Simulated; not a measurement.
# Mn3Si: parallel and opposed starts

Wanted: the moments of Mn3Si and the energy of each order that was tried.

Program: an electronic-structure code. Level of theory: PBE; plane-wave spin-polarised DFT, collinear, default PAW files, self-consistent single point. Results are calculated unless marked as measured.

## 1. Starting point

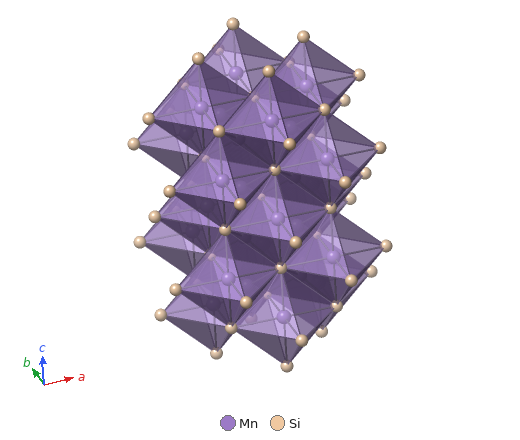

Start, viewed from a free direction; manganese light purple, silicon light orange. 1×1×2 cells are drawn. This picture shows the conventional cell, with its axes. Some periodic images of atoms are drawn too.

As a file:

```cif
data_structure
_symmetry_space_group_name_H-M 'Fm-3m'
_symmetry_Int_Tables_number 225
_cell_length_a 5.7220
_cell_length_b 5.7220
_cell_length_c 5.7220
_cell_angle_alpha 90.000
_cell_angle_beta 90.000
_cell_angle_gamma 90.000
_cell_volume 187.35
loop_
_atom_site_label
_atom_site_type_symbol
_atom_site_symmetry_multiplicity
_atom_site_Wyckoff_symbol
_atom_site_fract_x
_atom_site_fract_y
_atom_site_fract_z
_atom_site_occupancy
Mn1 Mn 4 b 0.50000 0.00000 0.00000 1
Mn2 Mn 8 c 0.25000 0.75000 0.75000 1
Si1 Si 4 a 0.00000 0.00000 0.00000 1
```

## 2. Run 1 (ferro +++)

A self-consistent run from these starting moments shows which magnetic state they lead to.

All moments start parallel, the simplest order.

File input.yaml:

```yaml
crystal:
  lattice:
    - [0.0, 2.861, 2.861]
    - [2.861, 0.0, 2.861]
    - [2.861, 2.861, 0.0]
  atoms:
    - { symbol: Mn, position: [0.5, 0.5, 0.5], spin: 3.5 }
    - { symbol: Mn, position: [0.25, 0.25, 0.25], spin: 3.5 }
    - { symbol: Mn, position: [0.75, 0.75, 0.75], spin: 3.5 }
    - { symbol: Si, position: [0.0, 0.0, 0.0] }
magnetization:
  spin_polarized: true
kpoints:
  mp_grid: { grid: [10, 10, 10] }
hamiltonian:
  xc: pbe
scf:
  occupations: { method: fermi_dirac, width: 0.1 }
  lower_state_search: "off"
checkpoint:
  write: ground.run
  compress: false
  write_wavefunctions: false
  write_every: 100000
```

Launch:

```
$ dft run input.yaml --threads 2 --pin off --max-ram 5120MiB --backend cpu --events-out ev --progress --plain --runs-dir out
```

Numbers of over 12 decimals in the logs are rounded to 6 here.

Log:

```text
Engine: dft, aarch64-unknown-linux-gnu
Pseudopotentials: kind: paw
Pseudopotential: Mn, paw, valence charge 15, recommended cutoff 420 eV (normal), Mn.paw
Pseudopotential: Si, paw, valence charge 4, recommended cutoff 420 eV (normal), Si.paw
Functional definition: PBE
  parameter kappa = 0.804
  parameter beta = 0.066725
  exchange = pbe_x(kappa = kappa, mu = beta*pi^2/3)
  correlation = pbe_c(beta = beta)
Crystal: 4 atoms, lattice volume = 46.836 Å³
Basis set: ecut = 420 eV, 941 PW (Γ)
Bands: 36, of which v1, the nominal top of the filled ones, is band 25 counted from 1 (24 counted from 0)
Symmetry: 48 space group operations
Space group: Fm-3m (ITA 225), of the structure as read, at distance tolerance 3.6e-5 Å
Magnetic group: BNS 225.116 (UNI 1618), of the structure as read, at distance tolerance 3.6e-5 Å
k-points: 47 of 1000
Non-local potential: Mn, projectors of the file, l = 0: 3, l = 1: 2, l = 2: 3, l = 3: 1
Non-local potential: Si, projectors of the file, l = 0: 2, l = 1: 2, l = 2: 2
PAW form: soft (Blöchl's): semilocal exchange-correlation on the pseudo side does not see the compensation charge
PAW one-centre angular grid: Mn, 590 points (default); XC on 64 Gauss nodes
PAW one-centre angular grid: Si, 110 points (default); XC on 64 Gauss nodes
Initial density: superposition of atomic densities (chi_scale 0.1, normalization cell)
Starting moments: Σ|m| = 10.5 μB on 3 of 4 sites
Initial wavefunctions: pseudopotential atomic-orbital guess
Functional: x = pbe(κ = 0.804, μ = 0.219515), c = pbe(β = 0.066725)
SCF iter   1: F=—  HF=-12332.098576 eV  |F-HF|=—  |Δ(HF+E_count)|=         —  Δρ=7.52e-2 (↑7.52e-2 ↓6.95e-2)  dr2=1.96e0  dr2_m=1.90e0  M=7.486 μB ∫|m|=7.777 μB  β_m=0.30  ethr=3.10e-3  ⟨swp⟩=5.3  Hψ=11856  notcnv=0  defer=2
Mixer restart at iter 1: flushing history
preconditioner: auto → Kerker (q_TF=auto, 2.749 Å⁻¹)  [metal: Δε(μ)=0.014 eV  Ē_g=7.549 eV  σ=0.100 eV  W_gap=0.04  n_scr=14 (ndim 8)  ℏωp=27.1 eV  f_vac=0.000  D(μ)=3.67/eV (n_scr^D=50)]
spin=Collinear: Kerker preconditioning applied to the charge; magnetization (m = ρ↑ − ρ↓) channel mixes plain (no charge-response kernel on spin).
spin-set hold released at iteration 1 (the charge has settled, or the pull on large starting moments outlasts its swing): the magnetisation degrees of freedom join the quasi-Newton model from the next iteration; the mixer history was flushed
SCF iter   2: F=—  HF=-12332.360413 eV  |F-HF|=—  |Δ(HF+E_count)|=   2.62e-1  Δρ=7.89e-2 (↑7.89e-2 ↓6.47e-2)  dr2=2.26e0  dr2_m=1.71e0  M=6.896 μB ∫|m|=7.249 μB  β_m=0.46  ethr=3.10e-3  ⟨swp⟩=2.0  Hψ=4898  notcnv=0  defer=187
SCF iter   3: F=—  HF=-12332.797669 eV  |F-HF|=—  |Δ(HF+E_count)|=   4.37e-1  Δρ=6.66e-2 (↑6.66e-2 ↓6.48e-2)  dr2=5.43e0  dr2_m=7.39e-1  M=6.836 μB ∫|m|=7.115 μB  β_m=0.12  ethr=3.10e-3  ⟨swp⟩=2.7  Hψ=5172  notcnv=0  defer=187
SCF iter   4: F=—  HF=-12332.663055 eV  |F-HF|=—  |Δ(HF+E_count)|=   1.35e-1  Δρ=4.39e-2 (↑4.39e-2 ↓3.97e-2)  dr2=1.04e-1  dr2_m=7.32e-1  M=6.073 μB ∫|m|=6.433 μB  β_m=0.21  ethr=3.10e-3  ⟨swp⟩=2.0  Hψ=4894  notcnv=0  defer=150
SCF iter   5: F=—  HF=-12333.004285 eV  |F-HF|=—  |Δ(HF+E_count)|=   3.41e-1  Δρ=4.02e-2 (↑3.70e-2 ↓4.02e-2)  dr2=2.87e-1  dr2_m=5.69e-1  M=4.519 μB ∫|m|=4.967 μB  β_m=0.30  ethr=2.12e-4  ⟨swp⟩=2.0  Hψ=6356  notcnv=0  defer=150
SCF iter   6: F=—  HF=-12333.063318 eV  |F-HF|=—  |Δ(HF+E_count)|=   5.90e-2  Δρ=4.76e-2 (↑4.13e-2 ↓4.76e-2)  dr2=1.09e0  dr2_m=6.17e-1  M=4.247 μB ∫|m|=4.739 μB  β_m=0.32  ethr=2.12e-4  ⟨swp⟩=2.1  Hψ=4558  notcnv=0  defer=132
SCF iter   7: F=—  HF=-12333.288390 eV  |F-HF|=—  |Δ(HF+E_count)|=   2.25e-1  Δρ=5.39e-2 (↑4.11e-2 ↓5.39e-2)  dr2=1.89e0  dr2_m=5.98e-1  M=3.404 μB ∫|m|=3.869 μB  β_m=0.57  ethr=2.12e-4  ⟨swp⟩=2.4  Hψ=5301  notcnv=0  defer=132
SCF iter   8: F=—  HF=-12333.072725 eV  |F-HF|=—  |Δ(HF+E_count)|=   2.16e-1  Δρ=5.01e-2 (↑4.56e-2 ↓5.01e-2)  dr2=1.47e0  dr2_m=6.75e-1  M=4.261 μB ∫|m|=4.731 μB  β_m=0.83  ethr=2.12e-4  ⟨swp⟩=2.1  Hψ=5350  notcnv=0  defer=122
SCF iter   9: F=—  HF=-12333.174849 eV  |F-HF|=—  |Δ(HF+E_count)|=   1.02e-1  Δρ=5.08e-2 (↑4.17e-2 ↓5.08e-2)  dr2=1.44e0  dr2_m=6.18e-1  M=3.829 μB ∫|m|=4.244 μB  β_m=0.18  ethr=2.12e-4  ⟨swp⟩=2.0  Hψ=4642  notcnv=0  defer=122
[...]
SCF iter  14: F=—  HF=-12333.502327 eV  |F-HF|=—  |Δ(HF+E_count)|=   1.83e-2  Δρ=1.78e-2 (↑1.78e-2 ↓5.56e-3)  dr2=6.58e-2  dr2_m=4.52e-2  M=1.298 μB ∫|m|=3.508 μB  β_m=0.64  ethr=1.38e-4  ⟨swp⟩=2.1  Hψ=6012  notcnv=0  defer=127
SCF iter  15: F=—  HF=-12333.569744 eV  |F-HF|=—  |Δ(HF+E_count)|=   6.74e-2  Δρ=1.20e-2 (↑1.20e-2 ↓5.33e-3)  dr2=1.72e-2  dr2_m=3.07e-2  M=1.054 μB ∫|m|=4.243 μB  β_m=0.82  ethr=1.34e-4  ⟨swp⟩=2.3  Hψ=5538  notcnv=0  defer=126
SCF iter  16: F=—  HF=-12333.592812 eV  |F-HF|=—  |Δ(HF+E_count)|=   2.31e-2  Δρ=1.09e-2 (↑1.09e-2 ↓8.79e-3)  dr2=3.23e-2  dr2_m=3.42e-2  M=1.133 μB ∫|m|=4.037 μB  β_m=0.88  ethr=3.51e-5  ⟨swp⟩=2.0  Hψ=6281  notcnv=0  defer=126
SCF iter  17: F=—  HF=-12333.603268 eV  |F-HF|=—  |Δ(HF+E_count)|=   1.05e-2  Δρ=7.60e-3 (↑7.60e-3 ↓6.28e-3)  dr2=1.94e-2  dr2_m=1.57e-2  M=1.015 μB ∫|m|=4.571 μB  β_m=0.86  ethr=3.51e-5  ⟨swp⟩=2.1  Hψ=5947  notcnv=0  defer=123
SCF iter  18: F=—  HF=-12333.605456 eV  |F-HF|=—  |Δ(HF+E_count)|=   2.19e-3  Δρ=3.91e-3 (↑3.91e-3 ↓2.48e-3)  dr2=6.28e-3  dr2_m=3.01e-3  M=1.024 μB ∫|m|=4.484 μB  β_m=0.93  ethr=3.51e-5  ⟨swp⟩=1.0  Hψ=3628  notcnv=0  defer=123
SCF iter  19: F=—  HF=-12333.605058 eV  |F-HF|=—  |Δ(HF+E_count)|=   3.98e-4  Δρ=3.91e-3 (↑3.91e-3 ↓1.56e-3)  dr2=2.62e-3  dr2_m=3.02e-3  M=1.018 μB ∫|m|=4.564 μB  β_m=0.66  ethr=1.28e-5  ⟨swp⟩=1.6  Hψ=3802  notcnv=0  defer=123
SCF iter  20: F=—  HF=-12333.605654 eV  |F-HF|=—  |Δ(HF+E_count)|=   5.97e-4  Δρ=1.26e-3 (↑1.26e-3 ↓8.31e-4)  dr2=1.17e-4  dr2_m=4.43e-4  M=1.024 μB ∫|m|=4.502 μB  β_m=0.83  ethr=5.35e-6  ⟨swp⟩=1.5  Hψ=3639  notcnv=0  defer=123
SCF iter  21: F=—  HF=-12333.605796 eV  |F-HF|=—  |Δ(HF+E_count)|=   1.42e-4  Δρ=2.32e-4 (↑1.24e-4 ↓2.32e-4)  dr2=1.60e-5  dr2_m=1.13e-5  M=1.029 μB ∫|m|=4.456 μB  β_m=0.82  ethr=2.39e-7  ⟨swp⟩=2.1  Hψ=4805  notcnv=0  defer=123
SCF iter  22: F=—  HF=-12333.605801 eV  |F-HF|=—  |Δ(HF+E_count)|=   4.45e-6  Δρ=1.09e-5 (↑1.09e-5 ↓1.02e-5)  dr2=3.43e-8  dr2_m=3.36e-8  M=1.029 μB ∫|m|=4.463 μB  β_m=0.91  ethr=2.04e-10  ⟨swp⟩=2.0  Hψ=9675  notcnv=0
SCF iter  23: F=-12333.605801 eV  HF=-12333.605801 eV  |F-HF|=4.58e-8  |Δ(HF+E_count)|=   2.32e-8  Δρ=6.52e-6 (↑6.52e-6 ↓6.17e-6)  dr2=4.95e-8  dr2_m=3.47e-9  M=1.029 μB ∫|m|=4.463 μB  ethr=7.00e-11  ⟨swp⟩=1.0  Hψ=9359  notcnv=0
WARN: the starting moments were not kept: 2 of 3 ended reversed and 1 kept their direction, counting a site from 0.1 of the cell's largest site moment. The largest reversed, site 1 (counted from 0, in the order of the report's site_moments_mub), started with +3.5 μB and closes at -8.0e-1 μB in its sphere. The net magnetisation is 1.0e0 μB in size, at most 0.1 of the 10.5 μB that the starting moments add up to as vect [...]
SCF 1 converged in 23 iterations: F = -12333.605801 eV  dr2 = 4.95e-8
  greatest PAW one-centre occupation: 1.000 electrons in one spin orbital (limit 2), on the Mn atom at site 0 (counted from 0), in its partial waves of l = 1
SCF converged after 23 iterations
Magnetization: 1.0286 μB (25.0143 up, 23.9857 down)
Absolute magnetization: 4.4634 μB (∫|ρ↑−ρ↓|, with the PAW one-centre terms)
Spin contamination: 1.3563 ħ² per cell (⟨S²⟩ above its minimum at these occupations)
Per-site moments (μB) at R_I (Å): [(2.555738, 1.022051), (-0.803341, 1.022051), (-0.803341, 1.022051), (0.039466, 1.022051)]
Free energy (F): -12333.605801 eV
Harris-Foulkes:  -12333.605801 eV  (|F-HF|=4.58e-8)
Internal energy: -12333.509997 eV  (E = F + TS)
E sigma→0 (E₀):  -12333.557899 eV
Entropy (-TS):   -0.095804 eV (-23.951 meV/atom)
Fermi energy:    17.266683 eV
--- Per-component energies (eV) ---
  E_band       = -562.418497
  E_kinetic    = 966.464212
  E_local      = -5739.848012  (includes V_loc(G=0)·N_el)
  E_nonlocal   = 743.287276
  E_hartree    = 2426.141608
  E_xc         = -401.506583
  E_vxc        = -490.528538  (∫ρ·V_xc dr)
  E_paw        = -4409.781045  (= ΣΔE_a)
  E_vpaw       = -894.095838  (= ΣTr[D̂ρ^β])
  E_aug_tail   = -0.000021  (compensation charges beyond the density's cutoff)
  E_ewald      = -5918.267432
  E_smearing   = -0.095804  (= −TS)
  E_closure    = 0.000000  (closes the sum)
  Σ components = -12333.605801   (vs F -12333.605801, Δ=0.00e0)
```

It took 7.4 s on 2 threads of Arm Neoverse V2, shared host; peak memory 0.38 GiB; 14 s of CPU time.

Site moment by atom:

| atom | site moment (μB) |
| --- | --- |
| Mn1 | 2.56 |
| Mn2 | -0.80 |
| Mn3 | -0.80 |
| Si4 | 0.04 |

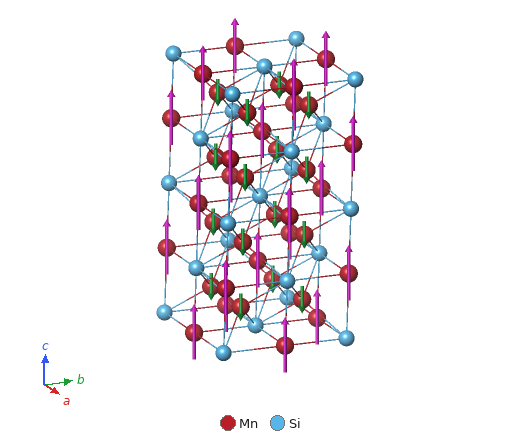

Site moment as arrows, the longest 2.56 μB. Up and down stand for the sign. Arrows give size and sign along the axis of quantisation, drawn up and down the page. Each arrow also spans its atom, so small moments look longer than they are. The two directions have two colours. 1×1×2 conventional cells are drawn. Some periodic images of atoms are drawn too.

The run ends ferrimagnetic, with moments up to 2.56 μB; some typed moments turned over.

## 3. Start 2: ferri +−−

Opposed moments come next; the k mesh has the same density, so that energies compare.

input.yaml, the sections that differ from step 2:

```yaml
crystal:
  lattice:
    - [0.0, 2.861, 2.861]
    - [2.861, 0.0, 2.861]
    - [2.861, 2.861, 0.0]
  atoms:
    - { symbol: Mn, position: [0.5, 0.5, 0.5], spin: 3.5 }
    - { symbol: Mn, position: [0.25, 0.25, 0.25], spin: -3.5 }
    - { symbol: Mn, position: [0.75, 0.75, 0.75], spin: -3.5 }
    - { symbol: Si, position: [0.0, 0.0, 0.0] }
# magnetization, kpoints, hamiltonian, scf, checkpoint: as in step 2
```

Log:

```text
[...]
Crystal: 4 atoms, lattice volume = 46.836 Å³
Basis set: ecut = 420 eV, 941 PW (Γ)
Bands: 36, of which v1, the nominal top of the filled ones, is band 25 counted from 1 (24 counted from 0)
Symmetry: 48 space group operations
[...]
k-points: 47 of 1000
[...]
Starting moments: Σ|m| = 10.5 μB on 3 of 4 sites
[...]
iter 1 solved again at ethr=1.91e-3 eV; its pass at ethr=3.10e-3 eV (dr2=9.38e-1 eV) is discarded
[...]
SCF iter  15: F=-12333.605801 eV  HF=-12333.605801 eV  |F-HF|=9.61e-9  |Δ(HF+E_count)|=   3.14e-9  Δρ=2.88e-6 (↑1.98e-6 ↓2.88e-6)  dr2=1.01e-8  dr2_m=4.48e-10  M=1.029 μB ∫|m|=4.463 μB  ethr=2.04e-10  ⟨swp⟩=2.0  Hψ=5497  notcnv=0
SCF 1 converged in 15 iterations: F = -12333.605801 eV  dr2 = 1.01e-8
[...]
SCF converged after 15 iterations
Magnetization: 1.0286 μB (25.0143 up, 23.9857 down)
Absolute magnetization: 4.4633 μB (∫|ρ↑−ρ↓|, with the PAW one-centre terms)
[...]
Per-site moments (μB) at R_I (Å): [(2.555711, 1.022051), (-0.803315, 1.022051), (-0.803315, 1.022051), (0.039461, 1.022051)]
Free energy (F): -12333.605801 eV
[...]
Internal energy: -12333.509993 eV  (E = F + TS)
E sigma→0 (E₀):  -12333.557897 eV
Entropy (-TS):   -0.095808 eV (-23.952 meV/atom)
Fermi energy:    17.266567 eV
[...]
```

The job ended after 5.3 s (2 threads; peak memory 0.4 GiB).

Site moment by atom:

| atom | site moment (μB) |
| --- | --- |
| Mn1 | 2.56 |
| Mn2 | -0.80 |
| Mn3 | -0.80 |
| Si4 | 0.04 |

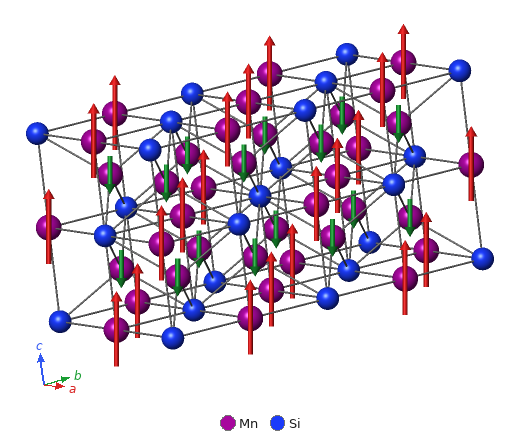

Site moment as arrows, the longest 2.56 μB. Up and down stand for the sign. Arrows give size and sign along the axis of quantisation, drawn up and down the page. Each arrow also spans its atom, so small moments look longer than they are. The two directions have two colours. 1×2×1 conventional cells are drawn. Some periodic images of atoms are drawn too.

The run ends ferrimagnetic, with moments up to 2.56 μB.

## 4. Run 3 (antiferro q=(0,0,1/2) +−+−−+)

Wavevectors q are in fractions of the reciprocal vectors of the first cell as typed.

This order needs a doubled cell of 8 atoms.

input.yaml, the sections that differ from step 3:

```yaml
crystal:
  lattice:
    - [0.0, 2.861, 2.861]
    - [2.861, 0.0, 2.861]
    - [5.722, 5.722, 0.0]
  atoms:
    - { symbol: Mn, position: [0.5, 0.5, 0.25], spin: 3.5 }
    - { symbol: Mn, position: [0.5, 0.5, 0.75], spin: -3.5 }
    - { symbol: Mn, position: [0.25, 0.25, 0.125], spin: 3.5 }
    - { symbol: Mn, position: [0.25, 0.25, 0.625], spin: -3.5 }
    - { symbol: Mn, position: [0.75, 0.75, 0.375], spin: -3.5 }
    - { symbol: Mn, position: [0.75, 0.75, 0.875], spin: 3.5 }
    - { symbol: Si, position: [0.0, 0.0, 0.0] }
    - { symbol: Si, position: [0.0, 0.0, 0.5] }
kpoints:
  mp_grid: { grid: [10, 10, 5] }
# magnetization, hamiltonian, scf, checkpoint: as in step 3
```

Log:

```text
[...]
Crystal: 8 atoms, lattice volume = 93.673 Å³
Basis set: ecut = 420 eV, 1853 PW (Γ)
Bands: 72, of which v1, the nominal top of the filled ones, is band 49 counted from 1 (48 counted from 0)
Symmetry: 6 space group operations
[...]
k-points: 58 of 500 (time reversal used)
[...]
Starting moments: Σ|m| = 21 μB on 6 of 8 sites
[...]
Per-site moments (μB) at R_I (Å): [(2.277755, 1.022051), (-2.277755, 1.022051), (-0.524761, 1.022051), (0.524761, 1.022051), (-0.524829, 1.022051), (0.524829, 1.022051), (1.0869368195261145e-7, 1.022051), (-1.0869368195352163e-7, 1.022051)]
Free energy (F): -24667.152921 eV
[...]
Internal energy: -24666.910059 eV  (E = F + TS)
E sigma→0 (E₀):  -24667.031490 eV
Entropy (-TS):   -0.242862 eV (-30.358 meV/atom)
Fermi energy:    17.124800 eV
[...]
[key lines of the parts left out:]
SCF converged after 23 iterations
Magnetization: 0.0000 μB (49.0000 up, 49.0000 down)
```

The job ended after 35 s (2 threads; peak memory 0.67 GiB; 70 s of CPU time).

[end of part 1 of 2]

[Logs and program files are shortened in this print: banners, set-up blocks, solver, clock and traceback lines can be left out without a mark of their own.]

[Logs are printed without paths, hosts, clocks, repeated set-up lines and the standing remarks that a program may print on its own settings, such as how far it seeks lower states.]

[Hosts, paths, dates, database ids (printed as entryN), source tags and the programs' standing remarks are cut or masked in the printed files.]

[Where a cell is said to come from a database of computed structures, the database is the Materials Project.]
